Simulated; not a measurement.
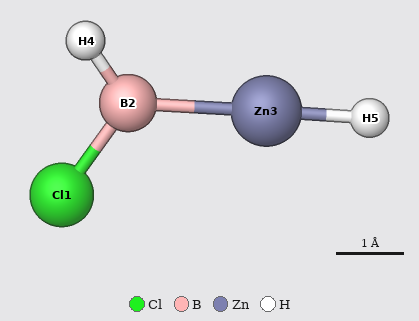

The input geometry (ball-and-stick view, seen at a tilt; atoms are numbered from 1 in the order of the input). Sticks mark near contacts. Bond lengths as drawn: B–Cl 1.75 Å, B–H 1.20 Å, B–Zn 2.08 Å and H–Zn 1.55 Å.

## Run report: ZnBH₂Cl, single-point calculation

System: ZnBH₂Cl.
Method: RKS B3LYP-D4/def2-TZVPP.

The geometry comes from this level: PBE0-D4/def2-TZVP.

### The input
```yaml
crystal:
  periodic: [false, false, false]
  atoms:
    - {symbol: Cl, position_ang: [-0.789178, -1.649865, 1.224775]}
    - {symbol: B, position_ang: [-0.719739, -0.419711, -0.022711]}
    - {symbol: Zn, position_ang: [0.972205, 0.780289, -0.193380]}
    - {symbol: H, position_ang: [-1.705722, -0.378895, -0.700793]}
    - {symbol: H, position_ang: [2.242433, 1.668183, -0.307892]}
basis:
  gaussian: {orbitals: def2-TZVPP}
hamiltonian: {xc: {name: B3LYP}, dispersion: d4}
```

Run on 2 threads of Intel Xeon @ 2.50GHz, 180 GiB of memory available, shared host.

Command:
```bash
dft run in.yaml --threads 2 --pin off --events-out ev --progress --plain --max-ram 4352MiB
```

### Log
```
Functional definition: B3LYP
  name "B3LYP"
  cite "Stephens, Devlin, Chabalowski & Frisch, J. Phys. Chem. 98, 11623 (1994) doi:10.1021/j100096a001"
  cite "Becke, Phys. Rev. A 38, 3098 (1988) doi:10.1103/PhysRevA.38.3098"
  cite "Lee, Yang & Parr, Phys. Rev. B 37, 785 (1988) doi:10.1103/PhysRevB.37.785"
  cite "Vosko, Wilk & Nusair, Can. J. Phys. 58, 1200 (1980) doi:10.1139/p80-159"
  parameter a0 = 0.2
  parameter ax = 0.72
  parameter ac = 0.81
  exchange = (1 - a0 - ax)*slater_x + ax*b88_x + a0*exact_x
  correlation = (1 - ac)*vwn_rpa_c + ac*lyp_c
1164 factors; their error is unknown
mean field evaluation 1: about -61651.0585 eV, gradient 4.4e1 eV
mean field evaluation 2: about -61647.9846 eV, gradient 8.3e1 eV
mean field evaluation 4: about -61653.6735 eV, gradient 2.3e0 eV
mean field evaluation 8: about -61653.6888 eV, gradient 3.4e-2 eV
mean field evaluation 16: about -61653.7734 eV, gradient 6.3e-5 eV
mean field -61653.77343091 eV, -2265.7343831575 hartree, gradient 6.3e-5 eV, S^2 0.000000; 0 other end points of the search recorded, 0 dependent functions left out
reference -61653.77368270 eV, -2265.7343924106 hartree; 27, 27 occupied and 138, 138 virtual orbitals, 1164 factors
Total energy: -61653.92042080 eV, -2265.7397849362 hartree
```

### Results in brief

| quantity | value |
| --- | --- |
| outcome | converged |
| total energy | −61653.9204 eV |
| mean-field energy | −61653.7737 eV |
| dispersion energy | −0.1467 eV |
| SCF solution under orbital rotations | stable |
| wall time | 5.5 s (CPU time 8.8 s) |
| peak memory | 0.28 GiB |
